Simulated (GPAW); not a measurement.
# The (100) face of fcc Pb (6-atom slab): surface electronic structure, part 3 of 3

Aim: the bands that angle-resolved photoemission would see on the (100) face of fcc Pb (6-atom slab), and the vacuum level. Spin–orbit coupling is left out of the bands unless a step names it.

GPAW 26.7.0; DFT, PBEsol, PAW datasets of GPAW, plane waves, scalar-relativistic.

So far, work function, upper face (eV): step 3 (relaxing the atoms) 3.86.

## 4. Bands by layer

The main run: bands along the zone's path, each state's share in the top and middle regions, the DOS and the planar potential.

The input, run.py:

```python
import json
import numpy as np
from ase import Atoms
from ase.parallel import paropen
from gpaw import GPAW, PW, FermiDirac, Mixer, MixerDif, setup_paths

setup_paths.insert(0, '.')
atoms = Atoms(['Pb', 'Pb', 'Pb', 'Pb', 'Pb', 'Pb'],
              cell=[[3.500207, 0.0, 0.0], [-3.500207, 3.500207, 0.0], [0.0, 0.0, 26.3751]],
              scaled_positions=[[1.0, 1.0, 0.727182], [1.0, 0.5, 0.642349], [1.0, 1.0, 0.54692], [1.0, 0.5, 0.45308], [1.0, 1.0, 0.357665], [1.0, 0.5, 0.272812]],
              pbc=(True, True, True))
params = dict(mode=PW(420),
              xc='PBEsol',
              kpts={'size': (16, 16, 1), 'gamma': True},
              occupations=FermiDirac(0.05),
              nbands=-11,
              maxiter=200,
              txt='gs.txt',
              mixer=Mixer(0.05, 8, 80))
atoms.calc = calc = GPAW(**params)
atoms.get_potential_energy()
ef = calc.get_fermi_level()
nk, ns = len(calc.get_ibz_k_points()), calc.get_number_of_spins()
out = dict(free=atoms.get_potential_energy(force_consistent=True), ef=ef, nel=calc.get_number_of_electrons(), cell=atoms.cell[:], frac=atoms.get_scaled_positions(wrap=False),
           eig=[[calc.get_eigenvalues(k, s) for k in range(nk)] for s in range(ns)], forces=atoms.get_forces(apply_constraint=False))
out['v'] = calc.get_electrostatic_potential().mean(axis=(0, 1))
out['site_potential'] = calc.get_atomic_electrostatic_potentials()
dos = calc.dos(shift_fermi_level=False)
e = ef + np.arange(-30, 12, 0.05)
out['e'], out['dos'] = e - ef, dos.raw_dos(e, width=0.15)
kpts = [[0.5, 0.0, 0.0], [0.458333, 0.0, 0.0], [0.416667, 0.0, 0.0], [0.375, 0.0, 0.0], ..., [0.027778, 0.027778, 0.0]]  # list cut here
bands = calc.fixed_density(kpts=kpts, symmetry='off', txt='bands.txt', convergence={'bands': -2})
out['band_e'] = [[bands.get_eigenvalues(k, s) for k in range(len(kpts))] for s in range(ns)]
bands.write('bands.gpw', mode='all')
with paropen('out.json', 'w') as f:
    json.dump(out, f, default=lambda a: a.tolist())
```

The run is started by

```console
$ gpaw-setup -f PBEsol Pb > setup.log
$ OMP_NUM_THREADS=1 mpirun -n 4 gpaw python run.py > run.log
```

The program printed:

```text
__  _  _
 | _ |_)|_||  |
 |__||  | ||/\| - 26.7.0

units:  Angstrom and eV
cores:  4
OpenMP: True

Versions:

Paths:

Git-hashes:

OMP_NUM_THREADS: 1

Environment variables:
  GPAW_CPUPY:          False
  GPAW_DEBUG:          False
  GPAW_MPI_BACKEND:    cgpaw
  GPAW_MPI_OPTIONS:    None
  GPAW_NO_C_EXTENSION: False
  GPAW_NO_GPU_MPI:     False
  GPAW_TRACE:          False
  GPAW_USE_GPUS:       False

Input parameters:
  mode=PW(ecut=420.0),
  kpts=MonkhorstPack(size=(16, 16, 1), gamma=True),
  maxiter=200,
  mixer=Pulay(name='pulay', nmaxold=8, beta=0.05, weight=80, sigma=0.015, g_ss=None),
  nbands=-11,
  occupations=Occupations(name='fermi-dirac', width=0.05, fixmagmom=False),
  xc=XC(name='PBEsol')

Diagonalizing LCAO Hamiltonian
Converting LCAO to pw mode

        Pb

            Pb

        Pb

            Pb

        Pb

            Pb

Atoms  # Å, Bohr magnetons
|   | symbol |        x |        y |         z |    initial magnetic moments |
|---|--------|----------|----------|-----------|-----------------------------|
| 0 |     Pb | 0.000000 | 3.500207 | 19.179498 | ( 0.0000,  0.0000,  0.0000) |
| 1 |     Pb | 1.750104 | 1.750104 | 16.942019 | ( 0.0000,  0.0000,  0.0000) |
| 2 |     Pb | 0.000000 | 3.500207 | 14.425070 | ( 0.0000,  0.0000,  0.0000) |
| 3 |     Pb | 1.750104 | 1.750104 | 11.950030 | ( 0.0000,  0.0000,  0.0000) |
| 4 |     Pb | 0.000000 | 3.500207 |  9.433450 | ( 0.0000,  0.0000,  0.0000) |
| 5 |     Pb | 1.750104 | 1.750104 |  7.195444 | ( 0.0000,  0.0000,  0.0000) |

Unit cell  # Å
| periodic |         x |        y |         z |   lengths |     angles |
|----------|-----------|----------|-----------|-----------|------------|
|      yes |  3.500207 | 0.000000 |  0.000000 |  3.500207 |  90.000000 |
|      yes | -3.500207 | 3.500207 |  0.000000 |  4.950040 |  90.000000 |
|      yes |  0.000000 | 0.000000 | 26.375100 | 26.375100 | 135.000000 |

Number of symmetries: 4
Symmetry operations  # r_c * U_cc + t_c -> r_c
|   | kind |            matrix            |
|---|------|------------------------------|
| 0 |  σ   |  1, 1, 0,  0,-1, 0,  0, 0, 1 |
| 1 |  E   |  1, 0, 0,  0, 1, 0,  0, 0, 1 |
| 2 |  C2  | -1, 0, 0,  0,-1, 0,  0, 0, 1 |
| 3 |  σ   | -1,-1, 0,  0, 1, 0,  0, 0, 1 |

BZ-sampling:
  Number of BZ points: 256
  Number of IBZ points: 73

  Monkhorst-Pack size: [16, 16, 1]
  Monkhorst-Pack shift: [0.03125, 0.03125, 0.0]

K-points  # in reciprocal-cell coordinates
|     |                                coordinates |     weight |
|-----|--------------------------------------------|------------|
|   0 | (  0.00000000,   0.00000000,   0.00000000) | 0.00390625 |
|   1 | (  0.06250000,  -0.12500000,   0.00000000) | 0.00781250 |
|   2 | (  0.06250000,  -0.06250000,   0.00000000) | 0.01562500 |
|   3 | (  0.06250000,   0.00000000,   0.00000000) | 0.00781250 |
|   4 | (  0.12500000,  -0.25000000,   0.00000000) | 0.00781250 |
|   5 | (  0.12500000,  -0.18750000,   0.00000000) | 0.01562500 |
|   6 | (  0.12500000,  -0.12500000,   0.00000000) | 0.01562500 |
|   7 | (  0.12500000,  -0.06250000,   0.00000000) | 0.01562500 |
|   8 | (  0.12500000,   0.00000000,   0.00000000) | 0.00781250 |
|   9 | (  0.18750000,  -0.37500000,   0.00000000) | 0.00781250 |
| ... |                                            |            |
|  72 | (  0.50000000,   0.50000000,   0.00000000) | 0.00781250 |

Plane wave coefficients: 6384
Cutoff: 420.0 eV

Spin-components: 1 (collinear spins)
Bands:           53
Projectors:      36
Spin-degeneracy: 2
Datatype:        complex128

  Storage: CPU
  Wave functions: 389_561_872 bytes (97_390_468 per core)
  Projectors: 154_354_704 bytes (38_588_676 per core)

Parallelization:
  kpt:    4
  domain: 1
  band:   1

Density:
  Valence electrons: 84.0
  Components: 1
  Grid points: [ 24  24 125]
  Charge: 0.0  # |e|

Potential:
  Grid points: [ 24  24 125]

species:
  Pb:
    name:    Lead
    Z:       82.0
    valence: 14
    core:    68
    charge:  0.0  # [|e|]
    compensation charges:
      type: gauss
      rc: 0.38  # [Å]
      lmax: 2
    cutoffs:
      filter: 2.36  # [Å]
      core: 2.43  # [Å]
    projectors
    | kind |    occ | energy [eV] | rcut [Å] |
    |------|--------|-------------|----------|
    |   6s |  2.000 |     -12.024 |    1.259 |
    |   6p |  2.000 |      -3.525 |    1.275 |
    |   5d | 10.000 |     -21.194 |    1.217 |
    |    s |        |      15.187 |    1.259 |
    |    p |        |      23.686 |    1.275 |
    |    d |        |       6.017 |    1.217 |

    Using partial waves for Pb as LCAO basis

Reference energy: -3402737.965563  # eV

eigensolver:
  PPCG
  Converge bands: occupied
  niter=2

density mixing:
  Pulay-Mixer
  Linear mixing parameters: 0.05
  Old densities: 8
  Fourier metric: weight=80, sigma=0.015

occupation numbers:
  Fermi-Dirac:
    width: 0.0500  # eV

poisson solver:
  ecut: 3360.0  # eV

xc functional:
  name: PBEsol with 2 nearest neighbor stencil

Initialization done in: 4.467 s

convergence criteria:
- Maximum [total energy] change in last 3 cyles: 0.0005 eV / valence electron
- Maximum integral of absolute [dens]ity change: 0.0001 electrons / valence electron
- Maximum integral of absolute [eigenst]ate change: 4e-08 eV^2 / valence electron
maximum number of iterations: 200

SCF iterations
|iter     |     time |      energy | eigst |  dens |
|---------|----------|-------------|-------|-------|
|iter:   1|       0s |  -24.637912 | -0.05 |       |
|iter:   2|       8s |  -24.653717 | -1.59 | -1.71 |
|iter:   3|      16s |  -24.616156c| -2.65 | -1.77 |
|iter:   4|      24s |  -24.566346 | -2.51 | -1.84 |
|iter:   5|      32s |  -24.554256 | -3.05 | -2.07 |
|iter:   6|      40s |  -24.552053c| -3.50 | -2.23 |
|iter:   7|      48s |  -24.551905c| -4.31 | -2.37 |
|iter:   8|      56s |  -24.550820c| -3.94 | -2.43 |
|iter:   9|      64s |  -24.550994c| -4.42 | -3.02 |
|iter:  10|      72s |  -24.550985c| -5.18 | -3.39 |
|iter:  11|      80s |  -24.550981c| -5.28 | -3.58 |
|iter:  12|      87s |  -24.550990c| -6.03 | -3.84 |
|iter:  13|      95s |  -24.551006c| -5.67 | -3.81 |
|iter:  14|     104s |  -24.551007c| -6.52 | -4.38c|
|iter:  15|     111s |  -24.551007c| -7.10 | -4.45c|
|iter:  16|     119s |  -24.551007c| -7.50c| -4.44c|

Converged in 16 steps
SCF loop duration: 126.530 s (7.908 s/step)
Energy contributions relative to reference atoms: (reference = -3402737.965563)

Energy contributions:
  Kinetic:          48.533410
  Coulomb:         -49.420766
  Zero:              0.353598
  External:          0.000000
  Xc:              -24.008021
  Entropy:          -0.018459
  Spinorbit:         0.000000
  ----------------------------
  Free energy:     -24.560237
  Extrapolated:    -24.551007

dipole moment: (-44.423374, -44.423382, 0.000058)  # |e|*Ang

Fermi level: 2.530
Eigenvalues  # (at kpt = [0.000, 0.000, 0.000])
| band index |      eig [eV] | occ [0-2] |
|------------|---------------|-----------|
|          0 |       -14.662 |     2.000 |
|        ... |               |           |
|         30 |        -9.175 |     2.000 |
|         31 |        -8.901 |     2.000 |
|         32 |        -8.132 |     2.000 |
|         33 |        -6.825 |     2.000 |
|         34 |        -5.466 |     2.000 |
|         35 |        -4.490 |     2.000 |
|         36 |        -0.214 |     2.000 |
|         37 |         1.177 |     2.000 |
|         38 |         2.903 |     0.001 |
|         39 |         4.594 |     0.000 |
|         40 |         4.594 |     0.000 |
|         41 |         4.660 |     0.000 |
|         42 |         4.964 |     0.000 |
|         43 |         4.964 |     0.000 |
|         44 |         5.842 |     0.000 |
|         45 |         5.864 |     0.000 |
|        ... |               |           |
|         52 |         8.685 |     0.000 |

No gap
No difference between direct/indirect transitions

Forces  # eV/Ang
|        x |        y |        z |
|----------|----------|----------|
|  0.00000 |  0.00000 |  0.04272 |  # Pb   0
|  0.00000 |  0.00000 | -0.05471 |  # Pb   1
|  0.00000 |  0.00000 | -0.11589 |  # Pb   2
|  0.00000 |  0.00000 |  0.11662 |  # Pb   3
| -0.00000 | -0.00000 |  0.05266 |  # Pb   4
| -0.00000 |  0.00000 | -0.04063 |  # Pb   5

Force computation time: 0.513  # s
```

Run time: 4.2 min. Hardware: 4 MPI ranks of Intel Xeon 6975P-C (Granite Rapids), shared host.

Numbers from this step:

```yaml
free_energy: -24.56 eV
work_function_upper_face: 3.861 eV
work_function_lower_face: 3.861 eV
dos_at_the_fermi_level: 2.221 states/eV/cell
```

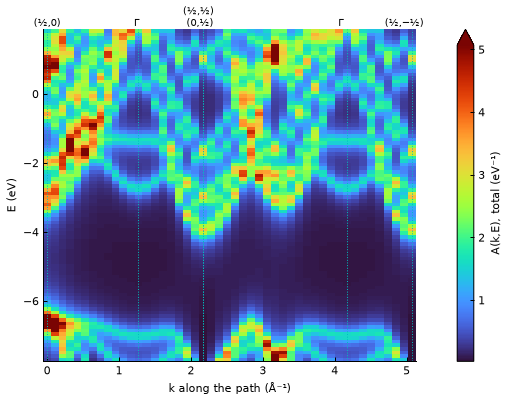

A(k,E), total over k along the path and E. Zero: Fermi level.

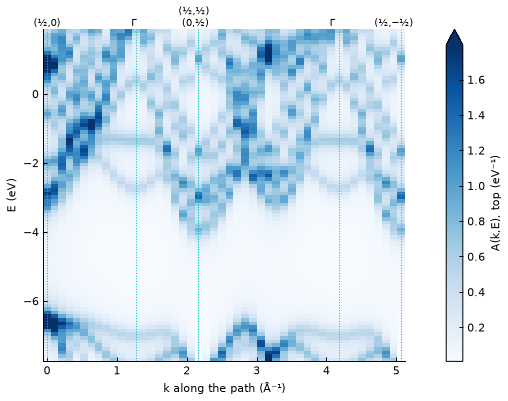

A(k,E), top over k along the path and E. Zero: Fermi level.

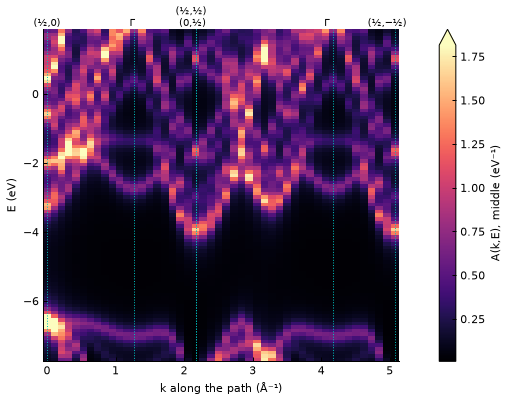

A(k,E), middle over k along the path and E. Zero: Fermi level.

Peaks of A(k,E) at the labelled points: for each region the eleven nearest the zero at most, each over 6 % of that point's highest, and the highest may be left out; weight and spread sum the levels within three half widths or 0.3 eV, so near peaks share levels. Peaks of the spectral function, the first 40 of 72 rows:

```tsv
point	weight on	E (eV)	A (1/eV)	weight near the peak	rms spread of levels (eV)
(½,0)	total	-6.6	8.788	6	0.062
(½,0)	total	-3.22	4.069	4	0.189
(½,0)	total	-2.88	4.141	4	0.189
(½,0)	total	-1.98	3.553	2	0
(½,0)	total	-0.6	3.536	2	0
(½,0)	total	0.46	4.548	4	0.171
(½,0)	total	0.78	5.171	6	0.262
(½,0)	total	1.02	4.804	6	0.262
(½,0)	total	1.66	2.201	3	0.284
(½,0)	top	-6.58	2.902	1.998	0.064
(½,0)	top	-3.2	1.254	1.444	0.183
(½,0)	top	-2.88	1.693	1.444	0.183
(½,0)	top	-1.98	0.985	0.535	0
(½,0)	top	-0.6	0.963	0.533	0
(½,0)	top	0.8	2.057	2.159	0.24
(½,0)	top	1.02	1.884	2.159	0.24
(½,0)	top	1.64	0.705	1.086	0.269
(½,0)	middle	-6.62	3.053	2.003	0.047
(½,0)	middle	-3.24	1.584	1.113	0.146
(½,0)	middle	-1.98	1.581	0.928	0
(½,0)	middle	-0.6	1.608	0.932	0
(½,0)	middle	0.44	1.883	1.26	0.132
(½,0)	middle	1.04	1.041	0.652	0.142
(½,0)	middle	1.66	0.795	0.829	0.301
Γ	total	-7.02	1.668	1	0
Γ	total	-2.74	1.654	1	0
Γ	total	-1.36	1.68	1	0
Γ	total	0.38	1.736	1	0
Γ	top	-7.02	0.516	0.304	0
Γ	top	-2.74	0.485	0.29	0
Γ	top	-1.36	0.67	0.403	0
Γ	top	0.38	0.61	0.353	0
Γ	middle	-7.02	0.636	0.392	0
Γ	middle	-2.74	0.683	0.42	0
Γ	middle	-1.36	0.338	0.193	0
Γ	middle	0.38	0.506	0.291	0
(0,½)	total	-3.94	3.342	2	0
(0,½)	total	-2.96	3.391	2	0
(0,½)	total	-1.66	3.304	2	0
(0,½)	total	1.02	3.252	2	0
```

The planar mean, electrostatic potential oscillates, so the rows of the table below give means over windows of 2.43 Å about each position, cut where the curve ends. Its maxima inside the range that stand out by 2 % of the span (Å: eV): 8.3: -1.28, 10.7: 0.296, 13.2: 0.0756, 15.7: 0.298, 18.0: -1.28. Its minima: 7.2: -18.3, 9.4: -18.3, 11.9: -18.4, 14.5: -18.4, 17.0: -18.3, 19.2: -18.3.

From the Fermi level. The planar mean, electrostatic potential by z; means over each step:

```tsv
z (Å)	planar mean, electrostatic potential (eV)
1.22	3.86
3.65	3.84
6.08	-2.83
8.51	-9.21
10.94	-7.01
13.37	-7.33
15.80	-6.92
18.23	-9.24
20.66	0.241
23.09	3.85
25.52	3.86
```

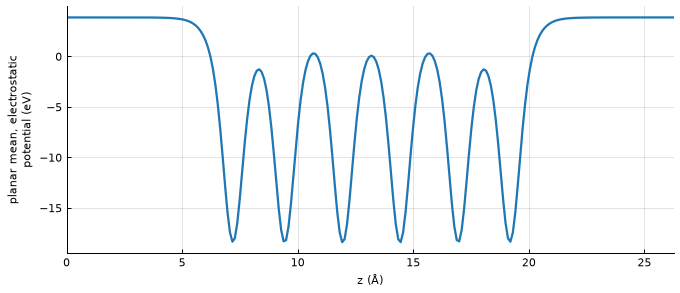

Planar mean, electrostatic potential against z.

The DOS has structure finer than the step of the table below, so its rows give means over 2 eV, whole bins alone (the curve runs from -18.6 to 1.3 eV). Peaks (eV: height): -16.9: 131.

Table of DOS by E, zero at the Fermi level; means over each step:

```tsv
E (eV)	DOS (states/eV/cell)
-16	20.7
-14	0
-12	0.273
-10	1.55
-8	3.29
-6	0.885
-4	0.708
-2	3.78
0	3.23
```

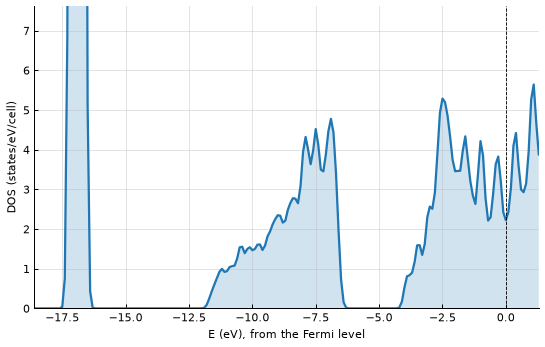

DOS against E. The peaks of deep states run off the scale.

Electrostatic potential energy averaged over the atom's compensation charge by atom:

```tsv
atom	electrostatic potential energy averaged over the atom's compensation charge (eV)
Pb1	-121
Pb2	-121
Pb3	-121
Pb4	-121
Pb5	-121
Pb6	-121
```

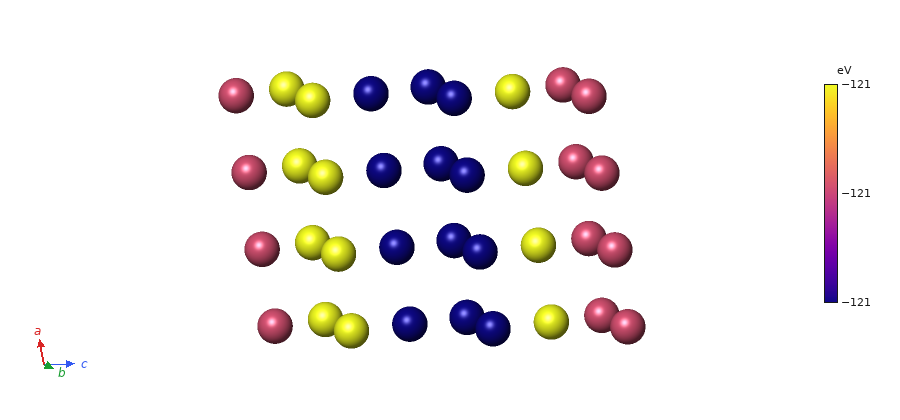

Atoms coloured by electrostatic potential energy averaged over the atom's compensation charge. 3×1×1 cells are drawn. Some periodic images of atoms are drawn too.

States with weight above 0.08 nearest the zero at (½,0) of the zone, within the window kept, -8.0 to 1.8 eV (levels that the program groups as degenerate share a row):

```tsv
E (eV)	weight, total	weight, top	weight, middle
-6.62	2.00	0.58	0.83
-6.51	2.00	0.87	0.25
-3.25	2.00	0.55	0.91
-2.87	2.00	0.90	0.20
-1.98	2.00	0.54	0.93
-0.59	2.00	0.53	0.93
0.43	2.00	0.48	1.03
0.77	2.00	0.89	0.23
1.07	2.00	0.79	0.42
1.67	1.00	0.30	0.41
```

States with weight above 0.08 nearest the zero at Γ of the zone, within the window kept, -8.0 to 1.8 eV (levels that the program groups as degenerate share a row):

```tsv
E (eV)	weight, total	weight, top	weight, middle
-8.00	1.00	0.43	0.13
-7.02	1.00	0.30	0.39
-2.74	1.00	0.29	0.42
-1.35	1.00	0.40	0.19
0.37	1.00	0.35	0.29
```

States with weight above 0.08 nearest the zero at (0,½) of the zone, within the window kept, -8.0 to 1.8 eV (levels that the program groups as degenerate share a row):

```tsv
E (eV)	weight, total	weight, top	weight, middle
-3.94	2.00	0.50	1.01
-2.97	2.00	0.88	0.25
-1.66	2.00	0.62	0.77
1.03	2.00	0.63	0.73
```

States with weight above 0.08 nearest the zero at (½,½) of the zone, within the window kept, -8.0 to 1.8 eV (levels that the program groups as degenerate share a row):

```tsv
E (eV)	weight, total	weight, top	weight, middle
-3.94	2.00	0.50	1.01
-2.97	2.00	0.88	0.25
-1.66	2.00	0.62	0.77
1.03	2.00	0.63	0.73
```

The largest force component on a free atom is 0.055 eV/Å, a little over the usual target of 0.03 eV/Å.

## 5. Outcome

* work function: 3.86 eV

In words: The Fermi level of the (100) face of fcc Pb (6-atom slab) lies 3.86 eV below the vacuum. No level with weight over 0.3 between −3.0 and 1.8 eV at the labelled points has over 36 % of its weight in the top region and under 6 % in the middle, the test used here for a surface state; levels near these limits can still be surface states of a thicker slab. Small or evenly spaced maxima in the DOS and spectra can be ripples of the k-mesh or the slab's few quantum-well levels. Spin–orbit coupling is left out, which matters for the heavy atoms here. The slab's own atoms span 12.0 Å, so bulk bands appear as a few quantum-well levels, and states of the two faces can mix.

[Logs are printed without paths, hosts, clocks, repeated set-up lines and the standing remarks that a program may print on its own settings, such as how far it seeks lower states.]

[Hosts, paths, dates, database ids (printed as entryN), source tags and the programs' standing remarks are cut or masked in the printed files.]

[Maps of the electrostatic potential energy from the unnamed code leave out the sawtooth potential of an applied field or a dipole correction, so their vacuum need not be flat; work functions include it.]
